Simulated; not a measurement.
**NaAsH2 (singlet): PBE, BLYP, r2SCAN, B97M-V, PBE0, B3LYP, wB97M-V, B2PLYP over vertical spin and charge gaps, def2-QZVPP**

How well do these functionals follow the top wave-function level for NaAsH2 (singlet) over vertical spin and charge gaps?

The runs use an electronic-structure code, Gaussian basis; def2-QZVPP, all electrons in the functionals, frozen cores in the correlation of double hybrids and RPA.

Plan: PBE, BLYP, r2SCAN, B97M-V, PBE0, B3LYP, wB97M-V, B2PLYP, at charge 0, singlet; charge 0, triplet; charge 1, doublet.

6 further runs of the same task are left out: 6 set aside as unsound or not needed.

### Step 1. The system

The geometry is a PBE0/def2-TZVP stationary point (not a proven minimum). No spin-orbit coupling is included. The filled d shell of As may be among the frozen orbitals whatever the setting's name suggests; the logs give the count.

4 atoms, charge 0, spin multiplicity 1.

Atoms are counted from 1 here; the program's logs count them from 0.

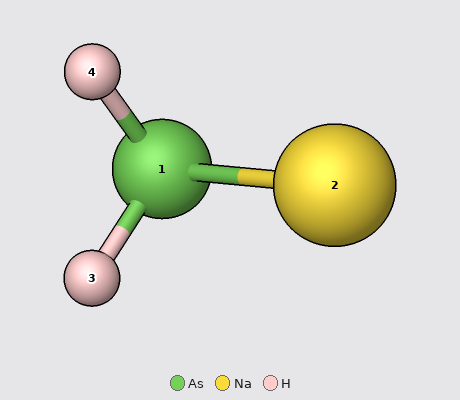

The geometry (arsenic green, sodium yellow, hydrogen pink); atoms are numbered from 1 in the order of the file.

No dispersion term is added; B97M-V, wB97M-V hold VV10 nonlocal correlation. B3LYP takes the VWN-RPA correlation.

The geometry shown and the zero of energy belong to the point charge 0, singlet. The yardstick, RCCSD(T), and other wave-function levels (R restricted, U unrestricted, valence and pair active spaces) come from earlier runs.

### Step 2. PBE, charge 0, singlet

in.yaml reads:

```yaml
crystal:
  periodic: [false, false, false]
  atoms:
    - {symbol: As, position_ang: [-0.034353, 0.000000, 0.626834]}
    - {symbol: Na, position_ang: [0.020743, 0.000001, -2.091561]}
    - {symbol: H, position_ang: [1.040177, -1.090342, 0.556124]}
    - {symbol: H, position_ang: [1.040185, 1.090334, 0.556125]}
basis:
  gaussian: {orbitals: "def2-QZVPP.json"}
hamiltonian: {xc: {name: PBE}}
output: {orbitals: {seedname: orbitals}}
```

Command:

```bash
$ dft run in.yaml --threads 1 --pin off --events-out ev --progress --plain --max-ram 2393MiB
```

Output:

```text
Functional definition: PBE
  name "PBE"
  cite "Perdew, Burke & Ernzerhof, Phys. Rev. Lett. 77, 3865 (1996) doi:10.1103/PhysRevLett.77.3865"
  parent pbe
  parameter kappa = 0.804
  parameter beta = 0.06672455060314922
  exchange = pbe_x(kappa = kappa, mu = beta*pi^2/3)
  correlation = pbe_c(beta = beta)
962 factors; their error is unknown
mean field evaluation 1: about -65277.1224 eV, gradient 2.4e1 eV
mean field evaluation 2: about -65266.0417 eV, gradient 4.6e1 eV
mean field evaluation 4: about -65279.4898 eV, gradient 3.2e0 eV
mean field evaluation 8: about -65279.5309 eV, gradient 1.9e-1 eV
mean field evaluation 16: about -65279.5310 eV, gradient 2.0e-5 eV
mean field -65279.53096740 eV, -2398.9785149968 hartree, gradient 2.0e-5 eV, S^2 0.000000; 0 other end points of the search recorded, 0 dependent functions left out
reference -65279.53102291 eV, -2398.9785170365 hartree; 23, 23 occupied and 184, 184 virtual orbitals, 962 factors
Total energy: -65279.53102291 eV, -2398.9785170365 hartree
```

It took 3.3 s on 1 thread of Arm Neoverse V2, shared host.

### Step 3. PBE, charge 0, triplet

in.yaml: that of step 2 with these lines changed.

```diff
@@ -9,2 +9,3 @@
   gaussian: {orbitals: "def2-QZVPP.json"}
+magnetization: {spin_polarized: true, initial_magnetization: 2}
 hamiltonian: {xc: {name: PBE}}
```

The command is unchanged.

Output:

```text
Functional definition: PBE
  name "PBE"
  cite "Perdew, Burke & Ernzerhof, Phys. Rev. Lett. 77, 3865 (1996) doi:10.1103/PhysRevLett.77.3865"
  parent pbe
  parameter kappa = 0.804
  parameter beta = 0.06672455060314922
  exchange = pbe_x(kappa = kappa, mu = beta*pi^2/3)
  correlation = pbe_c(beta = beta)
962 factors; their error is unknown
mean field evaluation 1: about -65273.0922 eV, gradient 1.7e1 eV
mean field evaluation 2: about -65270.5417 eV, gradient 2.4e1 eV
mean field evaluation 4: about -65277.2017 eV, gradient 3.6e0 eV
mean field evaluation 8: about -65277.2760 eV, gradient 1.4e-1 eV
mean field evaluation 16: about -65277.2635 eV, gradient 6.2e-5 eV
mean field evaluation 32: about -65274.9966 eV, gradient 6.6e0 eV
mean field -65277.26346993 eV, -2398.8951860017 hartree, gradient 2.4e-5 eV, S^2 2.003712; 4 other end points of the search recorded, 0 dependent functions left out
reference -65277.26353428 eV, -2398.8951883664 hartree; 24, 22 occupied and 183, 185 virtual orbitals, 962 factors
Total energy: -65277.26353428 eV, -2398.8951883664 hartree
```

Run time: 21 s. Hardware: 1 thread of Arm Neoverse V2, shared host; peak memory 0.51 GiB.

From the report: ⟨S²⟩ of the determinant 2.004 (pure triplet: 2.00).

From charge 0, singlet: +52.3 kcal/mol.

### Step 4. PBE, charge 1, doublet

in.yaml: that of step 3 with these lines changed.

```diff
@@ -9,3 +9,4 @@
   gaussian: {orbitals: "def2-QZVPP.json"}
-magnetization: {spin_polarized: true, initial_magnetization: 2}
+total_charge: 1
+magnetization: {spin_polarized: true, initial_magnetization: 1}
 hamiltonian: {xc: {name: PBE}}
```

Same command.

Output:

```text
Functional definition: PBE
  name "PBE"
  cite "Perdew, Burke & Ernzerhof, Phys. Rev. Lett. 77, 3865 (1996) doi:10.1103/PhysRevLett.77.3865"
  parent pbe
  parameter kappa = 0.804
  parameter beta = 0.06672455060314922
  exchange = pbe_x(kappa = kappa, mu = beta*pi^2/3)
  correlation = pbe_c(beta = beta)
962 factors; their error is unknown
mean field evaluation 1: about -65270.3083 eV, gradient 1.9e1 eV
mean field evaluation 2: about -65271.0844 eV, gradient 2.0e1 eV
mean field evaluation 4: about -65272.6714 eV, gradient 8.5e-1 eV
mean field evaluation 8: about -65272.6606 eV, gradient 1.4e-2 eV
mean field evaluation 16: about -65272.6606 eV, gradient 4.7e-5 eV
mean field -65272.66059590 eV, -2398.7260335009 hartree, gradient 4.7e-5 eV, S^2 0.753564; 0 other end points of the search recorded, 0 dependent functions left out
reference -65272.66063737 eV, -2398.7260350248 hartree; 23, 22 occupied and 184, 185 virtual orbitals, 962 factors
Total energy: -65272.66063737 eV, -2398.7260350248 hartree
```

Run time: 7 s. Hardware: 1 thread of Arm Neoverse V2, shared host; peak memory 0.27 GiB.

From the report: ⟨S²⟩ of the determinant 0.754 (pure doublet: 0.75).

From charge 0, singlet: +158.4 kcal/mol.

### Step 5. BLYP, charge 0, singlet

in.yaml: that of step 4 with these lines changed.

```diff
@@ -9,5 +9,2 @@
   gaussian: {orbitals: "def2-QZVPP.json"}
-total_charge: 1
-magnetization: {spin_polarized: true, initial_magnetization: 1}
-hamiltonian: {xc: {name: PBE}}
-output: {orbitals: {seedname: orbitals}}
+hamiltonian: {xc: {name: BLYP}}
```

The command is unchanged.

Output:

```text
Functional definition: BLYP
  name "BLYP"
  cite "Becke, Phys. Rev. A 38, 3098 (1988) doi:10.1103/PhysRevA.38.3098"
  cite "Lee, Yang & Parr, Phys. Rev. B 37, 785 (1988) doi:10.1103/PhysRevB.37.785"
  parameter beta = 0.0042
  parameter a = 0.04918
  parameter b = 0.132
  parameter c = 0.2533
  parameter d = 0.349
  exchange = b88_x(beta = beta)
  correlation = lyp_c(a = a, b = b, c = c, d = d)
962 factors; their error is unknown
mean field evaluation 1: about -65290.5975 eV, gradient 2.5e1 eV
mean field evaluation 2: about -65277.6153 eV, gradient 4.9e1 eV
mean field evaluation 4: about -65293.2016 eV, gradient 3.4e0 eV
mean field evaluation 8: about -65293.2651 eV, gradient 1.2e-1 eV
mean field evaluation 16: about -65293.2525 eV, gradient 1.1e-4 eV
mean field -65293.25249534 eV, -2399.4827718476 hartree, gradient 3.5e-5 eV, S^2 0.000000; 0 other end points of the search recorded, 0 dependent functions left out
reference -65293.25281941 eV, -2399.4827837569 hartree; 23, 23 occupied and 184, 184 virtual orbitals, 962 factors
Total energy: -65293.25281941 eV, -2399.4827837569 hartree
```

Run time: 4 s. Hardware: 1 thread of Arm Neoverse V2, shared host.

### Step 6. BLYP, charge 0, triplet

in.yaml: that of step 5 with these lines changed.

```diff
@@ -9,2 +9,3 @@
   gaussian: {orbitals: "def2-QZVPP.json"}
+magnetization: {spin_polarized: true, initial_magnetization: 2}
 hamiltonian: {xc: {name: BLYP}}
```

The command is unchanged.

Output:

```text
Functional definition: BLYP
  name "BLYP"
  cite "Becke, Phys. Rev. A 38, 3098 (1988) doi:10.1103/PhysRevA.38.3098"
  cite "Lee, Yang & Parr, Phys. Rev. B 37, 785 (1988) doi:10.1103/PhysRevB.37.785"
  parameter beta = 0.0042
  parameter a = 0.04918
  parameter b = 0.132
  parameter c = 0.2533
  parameter d = 0.349
  exchange = b88_x(beta = beta)
  correlation = lyp_c(a = a, b = b, c = c, d = d)
962 factors; their error is unknown
mean field evaluation 1: about -65286.5269 eV, gradient 1.8e1 eV
mean field evaluation 2: about -65276.9208 eV, gradient 3.0e1 eV
mean field evaluation 4: about -65290.9040 eV, gradient 4.1e0 eV
mean field evaluation 8: about -65290.9812 eV, gradient 1.8e-1 eV
mean field evaluation 16: about -65290.9687 eV, gradient 1.3e-4 eV
mean field evaluation 32: about -65289.4369 eV, gradient 2.0e0 eV
mean field -65290.96867848 eV, -2399.3988431260 hartree, gradient 3.2e-5 eV, S^2 2.002562; 4 other end points of the search recorded, 0 dependent functions left out
reference -65290.96897920 eV, -2399.3988541774 hartree; 24, 22 occupied and 183, 185 virtual orbitals, 962 factors
Total energy: -65290.96897920 eV, -2399.3988541774 hartree
```

Run time: 24 s. Hardware: 1 thread of Arm Neoverse V2, shared host; peak memory 0.53 GiB.

From the report: ⟨S²⟩ of the determinant 2.003 (pure triplet: 2.00).

From charge 0, singlet: +52.7 kcal/mol.

### Step 7. BLYP, charge 1, doublet

in.yaml: that of step 6 with these lines changed.

```diff
@@ -9,3 +9,4 @@
   gaussian: {orbitals: "def2-QZVPP.json"}
-magnetization: {spin_polarized: true, initial_magnetization: 2}
+total_charge: 1
+magnetization: {spin_polarized: true, initial_magnetization: 1}
 hamiltonian: {xc: {name: BLYP}}
```

Same command.

Output:

```text
Functional definition: BLYP
  name "BLYP"
  cite "Becke, Phys. Rev. A 38, 3098 (1988) doi:10.1103/PhysRevA.38.3098"
  cite "Lee, Yang & Parr, Phys. Rev. B 37, 785 (1988) doi:10.1103/PhysRevB.37.785"
  parameter beta = 0.0042
  parameter a = 0.04918
  parameter b = 0.132
  parameter c = 0.2533
  parameter d = 0.349
  exchange = b88_x(beta = beta)
  correlation = lyp_c(a = a, b = b, c = c, d = d)
962 factors; their error is unknown
mean field evaluation 1: about -65283.8594 eV, gradient 1.9e1 eV
mean field evaluation 2: about -65284.4202 eV, gradient 2.1e1 eV
mean field evaluation 4: about -65286.4364 eV, gradient 9.3e-1 eV
mean field evaluation 8: about -65286.4264 eV, gradient 1.4e-2 eV
mean field evaluation 16: about -65286.4264 eV, gradient 9.3e-6 eV
mean field -65286.42643656 eV, -2399.2319188142 hartree, gradient 9.3e-6 eV, S^2 0.752421; 0 other end points of the search recorded, 0 dependent functions left out
reference -65286.42674138 eV, -2399.2319300161 hartree; 23, 22 occupied and 184, 185 virtual orbitals, 962 factors
Total energy: -65286.42674138 eV, -2399.2319300161 hartree
```

Run time: 7 s. Hardware: 1 thread of Arm Neoverse V2, shared host; peak memory 0.27 GiB.

From the report: ⟨S²⟩ of the determinant 0.752 (pure doublet: 0.75).

From charge 0, singlet: +157.4 kcal/mol.

### Step 8. r2SCAN, charge 0, singlet

in.yaml: that of step 7 with these lines changed.

```diff
@@ -9,4 +9,2 @@
   gaussian: {orbitals: "def2-QZVPP.json"}
-total_charge: 1
-magnetization: {spin_polarized: true, initial_magnetization: 1}
-hamiltonian: {xc: {name: BLYP}}
+hamiltonian: {xc: {name: r2SCAN}}
```

Same command.

Output:

```text
Functional definition: r2SCAN
  name "r2SCAN"
  cite "Furness, Kaplan, Ning, Perdew & Sun, J. Phys. Chem. Lett. 11, 8208 (2020) doi:10.1021/acs.jpclett.0c02405"
  cite "Furness, Kaplan, Ning, Perdew & Sun, J. Phys. Chem. Lett. 11, 9248 (2020) doi:10.1021/acs.jpclett.0c03077"
  parent r2scan
  parameter k0 = 0.174
  parameter k1 = 0.065
  parameter a1 = 4.9479
  exchange = r2scan_x(k0 = k0, k1 = k1, a1 = a1)
  correlation = r2scan_c
962 factors; their error is unknown
mean field evaluation 1: about -65288.7655 eV, gradient 2.1e1 eV
mean field evaluation 2: about -65283.1783 eV, gradient 3.9e1 eV
mean field evaluation 4: about -65290.6834 eV, gradient 2.4e0 eV
mean field evaluation 8: about -65290.6977 eV, gradient 2.0e-1 eV
mean field evaluation 16: about -65290.6977 eV, gradient 2.7e-5 eV
mean field -65290.69773220 eV, -2399.3888860339 hartree, gradient 2.7e-5 eV, S^2 0.000000; 0 other end points of the search recorded, 0 dependent functions left out
reference -65290.69775155 eV, -2399.3888867451 hartree; 23, 23 occupied and 184, 184 virtual orbitals, 962 factors
Total energy: -65290.69775155 eV, -2399.3888867451 hartree
```

Run time: 6 s. Hardware: 1 thread of Arm Neoverse V2, shared host.

### Step 9. r2SCAN, charge 0, triplet

in.yaml: that of step 8 with these lines changed.

```diff
@@ -9,2 +9,3 @@
   gaussian: {orbitals: "def2-QZVPP.json"}
+magnetization: {spin_polarized: true, initial_magnetization: 2}
 hamiltonian: {xc: {name: r2SCAN}}
```

Launched as before.

Output, cut to the lines that bear on the results:

```text
Functional definition: r2SCAN
  name "r2SCAN"
  cite "Furness, Kaplan, Ning, Perdew & Sun, J. Phys. Chem. Lett. 11, 8208 (2020) doi:10.1021/acs.jpclett.0c02405"
  cite "Furness, Kaplan, Ning, Perdew & Sun, J. Phys. Chem. Lett. 11, 9248 (2020) doi:10.1021/acs.jpclett.0c03077"
  parent r2scan
[...]
962 factors; their error is unknown
[...]
mean field -65288.50413017 eV, -2399.3082726462 hartree, gradient 2.6e-5 eV, S^2 2.007454; 2 other end points of the search recorded, 0 dependent functions left out
reference -65288.50417673 eV, -2399.3082743574 hartree; 24, 22 occupied and 183, 185 virtual orbitals, 962 factors
Total energy: -65288.50417673 eV, -2399.3082743574 hartree
```

Wall time 46 s (1 thread of Arm Neoverse V2, shared host); peak memory 0.59 GiB.

From the report: ⟨S²⟩ of the determinant 2.007 (pure triplet: 2.00).

From charge 0, singlet: +50.6 kcal/mol.

### Step 10. r2SCAN, charge 1, doublet

in.yaml: that of step 9 with these lines changed.

```diff
@@ -9,3 +9,4 @@
   gaussian: {orbitals: "def2-QZVPP.json"}
-magnetization: {spin_polarized: true, initial_magnetization: 2}
+total_charge: 1
+magnetization: {spin_polarized: true, initial_magnetization: 1}
 hamiltonian: {xc: {name: r2SCAN}}
```

Same command.

Output:

```text
Functional definition: r2SCAN
  name "r2SCAN"
  cite "Furness, Kaplan, Ning, Perdew & Sun, J. Phys. Chem. Lett. 11, 8208 (2020) doi:10.1021/acs.jpclett.0c02405"
  cite "Furness, Kaplan, Ning, Perdew & Sun, J. Phys. Chem. Lett. 11, 9248 (2020) doi:10.1021/acs.jpclett.0c03077"
  parent r2scan
  parameter k0 = 0.174
  parameter k1 = 0.065
  parameter a1 = 4.9479
  exchange = r2scan_x(k0 = k0, k1 = k1, a1 = a1)
  correlation = r2scan_c
962 factors; their error is unknown
mean field evaluation 1: about -65282.1482 eV, gradient 1.8e1 eV
mean field evaluation 2: about -65283.1395 eV, gradient 1.9e1 eV
mean field evaluation 4: about -65284.0606 eV, gradient 6.5e-1 eV
mean field evaluation 8: about -65284.0487 eV, gradient 1.6e-2 eV
mean field evaluation 16: about -65284.0487 eV, gradient 8.2e-5 eV
mean field -65284.04868577 eV, -2399.1445380845 hartree, gradient 8.2e-5 eV, S^2 0.757343; 0 other end points of the search recorded, 0 dependent functions left out
reference -65284.04870145 eV, -2399.1445386608 hartree; 23, 22 occupied and 184, 185 virtual orbitals, 962 factors
Total energy: -65284.04870145 eV, -2399.1445386608 hartree
```

It took 12 s on 1 thread of Arm Neoverse V2, shared host; peak memory 0.32 GiB.

From the report: ⟨S²⟩ of the determinant 0.757 (pure doublet: 0.75).

From charge 0, singlet: +153.3 kcal/mol.

### Step 11. B97M-V, charge 0, singlet

in.yaml: that of step 10 with these lines changed.

```diff
@@ -9,4 +9,2 @@
   gaussian: {orbitals: "def2-QZVPP.json"}
-total_charge: 1
-magnetization: {spin_polarized: true, initial_magnetization: 1}
-hamiltonian: {xc: {name: r2SCAN}}
+hamiltonian: {xc: {name: B97M-V}}
```

Same command.

Output, cut to the lines that bear on the results:

```text
Functional definition: B97M-V
  name "B97M-V"
  cite "Mardirossian & Head-Gordon, J. Chem. Phys. 142, 074111 (2015) doi:10.1063/1.4907719"
  cite "Becke, J. Chem. Phys. 107, 8554 (1997) doi:10.1063/1.475007"
  cite "Vydrov & Van Voorhis, J. Chem. Phys. 133, 244103 (2010) doi:10.1063/1.3521275"
  # Of w^i u^j: cxij and so on, Table III.
[...]
  gx(w, u) = cx00 + cx01*u + cx02*u^2 + (cx10 + cx11*u)*w
  gss(w, u) = css00 + css02*u^2 + css10*w + (css32*w^3 + css42*w^4)*u^2
  gos(w, u) = cos00 + cos01*u + cos03*u^3 + cos10*w + cos32*w^3*u^2
[...]
      + integral(e_c_pw_mod_opposite_spin*gos(b97_w_opposite, b97_u_opposite)) + vv10(b, c)
962 factors; their error is unknown
[...]
mean field -65279.45012378 eV, -2398.9755440485 hartree, gradient 2.7e-5 eV, S^2 0.000000; 0 other end points of the search recorded, 0 dependent functions left out
reference -65279.45019870 eV, -2398.9755468015 hartree; 23, 23 occupied and 184, 184 virtual orbitals, 962 factors
Total energy: -65279.45019870 eV, -2398.9755468015 hartree
```

It took 14 s on 1 thread of Arm Neoverse V2, shared host; peak memory 0.29 GiB.

### Step 12. B97M-V, charge 0, triplet

in.yaml: that of step 11 with these lines changed.

```diff
@@ -9,2 +9,3 @@
   gaussian: {orbitals: "def2-QZVPP.json"}
+magnetization: {spin_polarized: true, initial_magnetization: 2}
 hamiltonian: {xc: {name: B97M-V}}
```

The command is unchanged.

Output, cut to the lines that bear on the results:

```text
Functional definition: B97M-V
  name "B97M-V"
  cite "Mardirossian & Head-Gordon, J. Chem. Phys. 142, 074111 (2015) doi:10.1063/1.4907719"
  cite "Becke, J. Chem. Phys. 107, 8554 (1997) doi:10.1063/1.475007"
  cite "Vydrov & Van Voorhis, J. Chem. Phys. 133, 244103 (2010) doi:10.1063/1.3521275"
  # Of w^i u^j: cxij and so on, Table III.
[...]
  gx(w, u) = cx00 + cx01*u + cx02*u^2 + (cx10 + cx11*u)*w
  gss(w, u) = css00 + css02*u^2 + css10*w + (css32*w^3 + css42*w^4)*u^2
  gos(w, u) = cos00 + cos01*u + cos03*u^3 + cos10*w + cos32*w^3*u^2
[...]
      + integral(e_c_pw_mod_opposite_spin*gos(b97_w_opposite, b97_u_opposite)) + vv10(b, c)
962 factors; their error is unknown
[...]
mean field -65277.26490165 eV, -2398.8952386162 hartree, gradient 5.8e-5 eV, S^2 2.006200; 3 other end points of the search recorded, 0 dependent functions left out
reference -65277.26498933 eV, -2398.8952418384 hartree; 24, 22 occupied and 183, 185 virtual orbitals, 962 factors
Total energy: -65277.26498933 eV, -2398.8952418384 hartree
```

Wall time 100 s (1 thread of Arm Neoverse V2, shared host); peak memory 0.71 GiB.

From the report: ⟨S²⟩ of the determinant 2.006 (pure triplet: 2.00).

From charge 0, singlet: +50.4 kcal/mol.

### Step 13. B97M-V, charge 1, doublet

in.yaml: that of step 12 with these lines changed.

```diff
@@ -9,3 +9,4 @@
   gaussian: {orbitals: "def2-QZVPP.json"}
-magnetization: {spin_polarized: true, initial_magnetization: 2}
+total_charge: 1
+magnetization: {spin_polarized: true, initial_magnetization: 1}
 hamiltonian: {xc: {name: B97M-V}}
```

Launched as before.

Output, cut to the lines that bear on the results:

```text
Functional definition: B97M-V
  name "B97M-V"
  cite "Mardirossian & Head-Gordon, J. Chem. Phys. 142, 074111 (2015) doi:10.1063/1.4907719"
  cite "Becke, J. Chem. Phys. 107, 8554 (1997) doi:10.1063/1.475007"
  cite "Vydrov & Van Voorhis, J. Chem. Phys. 133, 244103 (2010) doi:10.1063/1.3521275"
  # Of w^i u^j: cxij and so on, Table III.
[...]
  gx(w, u) = cx00 + cx01*u + cx02*u^2 + (cx10 + cx11*u)*w
  gss(w, u) = css00 + css02*u^2 + css10*w + (css32*w^3 + css42*w^4)*u^2
  gos(w, u) = cos00 + cos01*u + cos03*u^3 + cos10*w + cos32*w^3*u^2
[...]
      + integral(e_c_pw_mod_opposite_spin*gos(b97_w_opposite, b97_u_opposite)) + vv10(b, c)
962 factors; their error is unknown
[...]
mean field -65272.71509899 eV, -2398.7280364525 hartree, gradient 6.1e-5 eV, S^2 0.755460; 0 other end points of the search recorded, 0 dependent functions left out
reference -65272.71515770 eV, -2398.7280386099 hartree; 23, 22 occupied and 184, 185 virtual orbitals, 962 factors
Total energy: -65272.71515770 eV, -2398.7280386099 hartree
```

Run time: 24 s. Hardware: 1 thread of Arm Neoverse V2, shared host; peak memory 0.43 GiB.

From the report: ⟨S²⟩ of the determinant 0.755 (pure doublet: 0.75).

From charge 0, singlet: +155.3 kcal/mol.

### Step 14. PBE0, charge 0, singlet

in.yaml: that of step 13 with these lines changed.

```diff
@@ -9,4 +9,3 @@
   gaussian: {orbitals: "def2-QZVPP.json"}
-total_charge: 1
-magnetization: {spin_polarized: true, initial_magnetization: 1}
-hamiltonian: {xc: {name: B97M-V}}
+hamiltonian: {xc: {name: PBE0}}
+output: {orbitals: {seedname: orbitals}}
```

The command is unchanged.

Output:

```text
Functional definition: PBE0
  name "PBE0"
  cite "Adamo & Barone, J. Chem. Phys. 110, 6158 (1999) doi:10.1063/1.478522"
  cite "Perdew, Burke & Ernzerhof, Phys. Rev. Lett. 77, 3865 (1996) doi:10.1103/PhysRevLett.77.3865"
  parent pbe
  parameter a = 0.25
  parameter kappa = 0.804
  parameter beta = 0.06672455060314922
  exchange = (1 - a)*pbe_x(kappa = kappa, mu = beta*pi^2/3) + a*exact_x
  correlation = pbe_c(beta = beta)
1031 factors; their error is unknown
mean field evaluation 1: about -65279.9825 eV, gradient 1.8e1 eV
mean field evaluation 2: about -65278.6638 eV, gradient 2.6e1 eV
mean field evaluation 4: about -65281.4391 eV, gradient 9.9e-1 eV
mean field evaluation 8: about -65281.4423 eV, gradient 1.5e-2 eV
mean field evaluation 16: about -65281.6089 eV, gradient 3.6e-5 eV
mean field -65281.60893144 eV, -2399.0548787666 hartree, gradient 3.6e-5 eV, S^2 0.000000; 0 other end points of the search recorded, 0 dependent functions left out
reference -65281.60897456 eV, -2399.0548803511 hartree; 23, 23 occupied and 184, 184 virtual orbitals, 1031 factors
Total energy: -65281.60897456 eV, -2399.0548803511 hartree
```

Run time: 4.7 s. Hardware: 1 thread of Arm Neoverse V2, shared host; peak memory 0.42 GiB.

(Continued in part 2 of 2.)
